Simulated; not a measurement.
# Si_Zn (+2) in a 72-atom cell of ZnO (P6_3mc), part 2 of 2

One charge state (+2) of a substitutional impurity in ZnO (P6_3mc), run in a cell of 72 host atoms with 1 Zn taken out and 1 Si put in.

Plane-wave PAW DFT, r2SCAN; relaxation and single points of a defect supercell at fixed charge in a uniform background.

So far: The starting structure; Relaxation, r2SCAN.

## (2) Relaxation, r2SCAN (continued)

Level of this step: plane-wave PAW DFT, r2SCAN; relaxation of all atoms of a defect supercell at fixed charge in a uniform background; PAW set soft_1.

Step by step:

```tsv
step	energy less that of the first step (eV)	largest force component (eV/Å)
1	0.0000	4.8719
2	-3.3012	4.0829
3	-5.4016	0.7309
4	-5.4994	1.1813
5	-5.5766	0.1156
6	-5.5790	0.0385
7	-5.5796	0.0216
8	-5.5798	0.0049
```

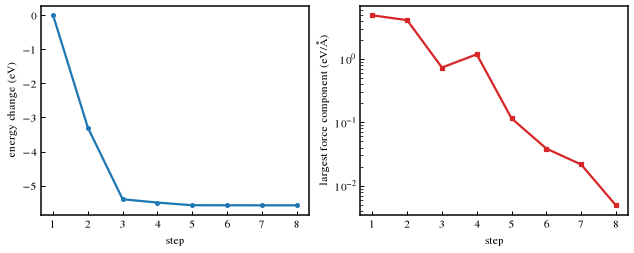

Energy and largest force along the relaxation.

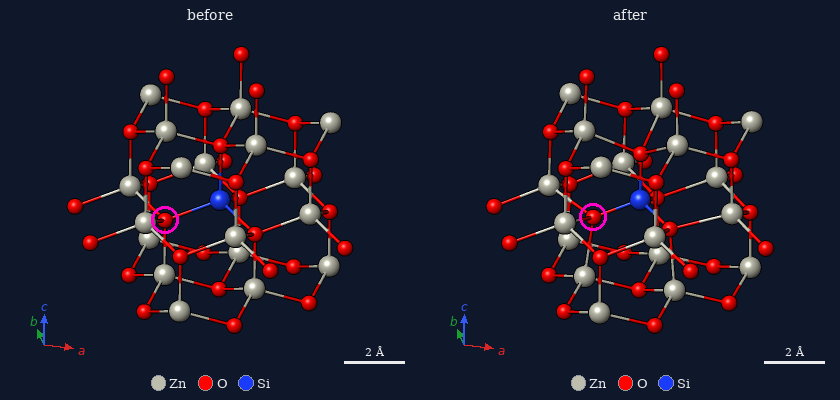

Before and after: the atoms that start within 5 Å of the centre. O11, which moves most, is ringed if it is among them.

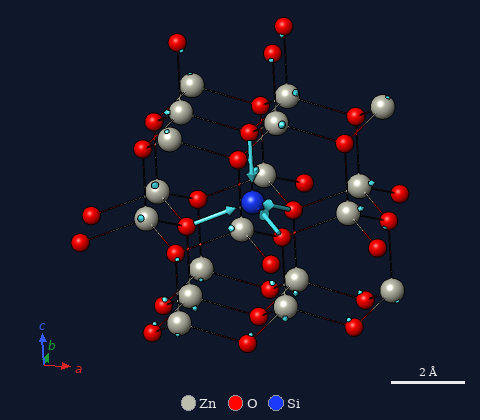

Displacements in the relaxation from the typed sites near the centre, exaggerated; the longest in the cell stands for 0.31 Å.

The atoms that moved most (Å, from the sites as typed, ahead of the random displacement):

```tsv
atom	dx	dy	dz	length
O11	0.252	0.148	0.103	0.310
O35	-0.253	0.146	0.103	0.310
O43	-0.003	-0.292	0.103	0.310
O40	0.001	0.000	-0.296	0.296
Zn37	0.048	-0.028	0.004	0.056
Zn46	-0.050	0.014	0.014	0.054
Zn14	-0.037	0.037	0.014	0.054
Zn62	0.032	0.037	0.013	0.050
```

The largest force component ends at 0.0049 eV/Å, within the tolerance of 0.02 eV/Å. The energy fell by 5.58 eV, counted from the randomly displaced start.

Neighbours of Si38 at the end:

```tsv
atom	distance (Å)
O40	1.665
O43	1.666
O11	1.666
O35	1.667
Zn13	3.223
Zn45	3.223
Zn37	3.229
Zn41	3.247
Zn9	3.248
Zn33	3.250
O36	3.253
Zn62	3.267
Zn30	3.267
Zn6	3.269
Zn70	3.269
Zn14	3.272
```

## (3) Single point on the relaxed structure

Defect states can disperse in a cell of this size, so the energy is taken again at a 2×2×2 shifted mesh, on the relaxed structure. This run also reports how far each state near the gap is spread.

The sampling is now a 2×2×2 shifted mesh.

Input file qp2.point/input.yaml:

```yaml
crystal:
  checkpoint: "../qp2.relax.run"
  host: checkpoint
total_charge: 2
basis:
  ecutwfc: 500
  xc_grid: 2
hamiltonian:
  xc: r2scan
  pseudopotentials: { kind: paw, paw: { folder: soft_1 } }
kpoints:
  mp_grid: { grid: [2, 2, 2], shift: [0.5, 0.5, 0.5] }
scf:
  occupations: { method: fermi_dirac, width: 0.01 }
  max_iter: 100
output:
  forces: true
  eigenvalues: true
  charged_corrections:
    epsilon: [5.3, 5.3, 5.34]
    static_epsilon: [10.07, 10.07, 10.93]
    defect_position: [0.444444, 0.555556, 0.500209]
  eigenstates: { localisation: true }
  populations: true
checkpoint:
  read: "../qp2.relax.run"
  write: "../qp2.point.run"
  compress: false
  write_wavefunctions: false
  write_every: 100000
```

Command:

```sh
dft run input.yaml --threads 4 --pin off --max-ram 15073MiB --backend cpu --events-out ev --progress --plain --runs-dir out
```

Numbers of over 12 decimals in the logs are rounded to 6 here.

Output:

```text
[...]
crystal.checkpoint: the structure is that of <dir>, a `relax` run, at its step 8: its result, under r2scan at a charge of 2 e; 72 atoms read, 0 with a starting moment; crystal.structure_sha256 for this input is
[...]
Crystal: 72 atoms, lattice volume = 850.248 Å³
Basis set: ecut = 500 eV, 21561 PW (Γ), exchange–correlation on 144×144×160 points (8 copies of the dense FFT grid, shifted against one another)
Bands: 391, of which v1, the nominal top of the filled ones, is band 319 counted from 1 (318 counted from 0)
Symmetry: 1 space group operations
[...]
k-points: 4 of 8 (time reversal used)
[...]
Stability of the state it starts from, as read at its close in the unpolarized treatment: not read negative (Ritz values of 1 − χ₀K, real part plus size of imaginary part, from 1.1 to 1.5, by its mixing steps under no symmetry)
[...]
SCF iter   7: F=-137550.568241 eV  HF=-137550.568241 eV  |F-HF|=3.34e-8  |Δ(HF+E_count)|=   2.72e-8  Δρ=3.20e-6  dr2=7.55e-8  dr2_τ=4.33e-9  ethr=1.57e-11  ⟨swp⟩=2.8  Hψ=5694  notcnv=0
SCF 1 converged in 7 iterations: F = -137550.568241 eV  dr2 = 7.55e-8
[...]
SCF converged after 7 iterations
Free energy (F): -137550.568241 eV
[...]
Internal energy: -137550.568241 eV  (E = F + TS)
E sigma→0 (E₀):  -137550.568241 eV
Fermi energy:    7.858079 eV
[...]
--- Forces (eV/Å), atoms counted from 1 ---
  atom   1  Zn    -0.00902528     0.00616475     0.00893405
  atom   2  Zn     0.00930607    -0.00350012     0.00696985
  [... 6 atoms left out ...]
  atom   9  Zn    -0.00524528     0.00496583     0.00892827
  [... 1 atom left out ...]
  atom  11  O      0.02122299    -0.00591744     0.00926947
  [... 21 atoms left out ...]
  atom  33  Zn    -0.00417425     0.00314936     0.00091912
  [... 1 atom left out ...]
  atom  35  O     -0.02958895     0.01670080     0.00853497
  atom  36  O     -0.00036798    -0.00107685    -0.01260571
  [... 1 atom left out ...]
  atom  38  Si    -0.00837303     0.00461062    -0.00983385
  [... 1 atom left out ...]
  atom  40  O      0.00437517    -0.00519762    -0.03176059
  atom  41  Zn    -0.00427313     0.00409175     0.00908601
  [... 1 atom left out ...]
  atom  43  O      0.01612234    -0.01423166     0.00750202
  [... 1 atom left out ...]
  atom  45  Zn    -0.00986953     0.00967780     0.00476744
  [... 27 atoms left out ...]
  max |Σ_I F_I| component: 6.63e-3 eV/Å
[...]
F Makov-Payne    = n/a  (the rows are of the electrons' constant alone; dft place-levels tells what screens the charge)
[...]
--- Band table (eV) ---
[...]
[... further k-points left out ...]
--- Löwdin populations: 72 sites ---
  site symbol       q [e]
     0     Zn     10.5086
     1     Zn     10.5143
  [... 6 atoms left out ...]
     8     Zn     10.5109
  [... 1 atom left out ...]
    10      O      7.0364
  [... 21 atoms left out ...]
    32     Zn     10.5109
  [... 1 atom left out ...]
    34      O      7.0366
    35      O      7.3092
  [... 1 atom left out ...]
    37     Si      2.4048
  [... 1 atom left out ...]
    39      O      7.0408
    40     Zn     10.5109
  [... 1 atom left out ...]
    42      O      7.0364
  [... 1 atom left out ...]
    44     Zn     10.5100
  [... 27 atoms left out ...]
  spilling = 0.009065 (of n_electrons = 638.000000)
```

It took 3.6 min on 4 threads of Arm Neoverse V1, shared host; peak memory 7.3 GiB; 14 min of CPU time.

Under r2SCAN at a 2×2×2 shifted mesh the largest force component on this structure is 0.03 eV/Å.

States next to the filling edge at the first k-point, on the run's own zero (eigenstates.tsv). The participation number counts the atoms that a state is spread over, of 72; bands count from 0.

```tsv
spin	band	energy (eV)	occupation	participation	largest share on	share
both	313	6.419	2.00	46.4	O4	0.05
both	314	6.482	2.00	45.3	O55	0.04
both	315	6.495	2.00	43.8	O52	0.04
both	316	6.523	2.00	45.4	O39	0.05
both	317	6.627	2.00	51.4	O20	0.04
both	318	6.739	2.00	43.0	O55	0.05
both	319	9.445	0.00	70.3	O51	0.02
both	320	10.283	0.00	56.9	Zn14	0.03
both	321	10.345	0.00	58.3	Zn30	0.03
both	322	10.608	0.00	69.2	Zn9	0.02
both	323	11.201	0.00	54.6	Zn13	0.03
```

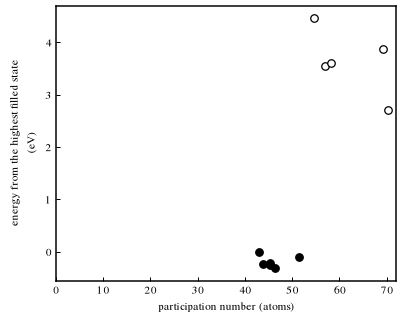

States next to the filling edge at the first k-point: energy against spread. Filled marks are occupied, open marks empty.

Under r2SCAN at the first k-point of a 2×2×2 shifted mesh, the highest filled state is spread over 43 of 72 atoms, and the lowest empty one, 2.71 eV above it, is spread over 70 of 72 atoms.

Löwdin populations of the atoms near the centre, and their excess over far atoms of the same element, which can also hold differences between inequivalent host sites (the log counts sites from 0):

```tsv
atom	distance from the centre (Å)	electrons	excess
Si38	0.02	2.405	-
O43	1.66	7.036	-0.266
O35	1.66	7.037	-0.266
O11	1.66	7.036	-0.266
O40	1.68	7.041	-0.262
Zn41	3.23	10.511	-0.002
Zn9	3.23	10.511	-0.002
Zn33	3.23	10.511	-0.002
```

## (4) What came out

```
charge                                                                 : +2
total moment                                                           : none, the run has no spin polarisation
energy gained in the first finished relaxation of this state as set up : 5.58 eV, from the randomly displaced start
largest displacement from the ideal sites                              : 0.31 Å
neighbours of Si38                                                     : O 1.67, O 1.67, O 1.67, O 1.67, Zn 3.22, Zn 3.22, Zn 3.23, Zn 3.25, Zn 3.25, Zn 3.25, O 3.25, Zn 3.27, Zn 3.27, Zn 3.27 Å
move of Si38 off its site                                              : 0.02 Å
highest filled state at the first k-point                              : spread over 43 of 72 atoms
lowest empty state at the first k-point                                : 2.71 eV above it, spread over 70 of 72 atoms
```

In words: At charge +2 the cell relaxes by 5.58 eV from its start (a figure that depends in part on that start) in its first finished relaxation; after the last one (r2SCAN) atoms stand up to 0.31 Å from the ideal sites; at the first k-point the highest filled state is spread over 43 of 72 atoms and the lowest empty one lies 2.71 eV above it. The energy fell by 5.580 eV from the randomly displaced start; against the sites as typed, O11 ends farthest off, by 0.31 Å. Limits: r2SCAN makes the gap too small and tends to spread out bound carriers.

[Logs are printed without paths, hosts, clocks, repeated set-up lines and the standing remarks that a program may print on its own settings, such as how far it seeks lower states.]

[Hosts, paths, dates, database ids (printed as entryN), source tags and the programs' standing remarks are cut or masked in the printed files.]

[A defect's name tells the site on which it was built; relaxed atoms can leave that site.]

[For some hosts the program warned that the k-mesh of the response run may be too coarse for force constants and the static dielectric constant; such warnings are not shown here.]
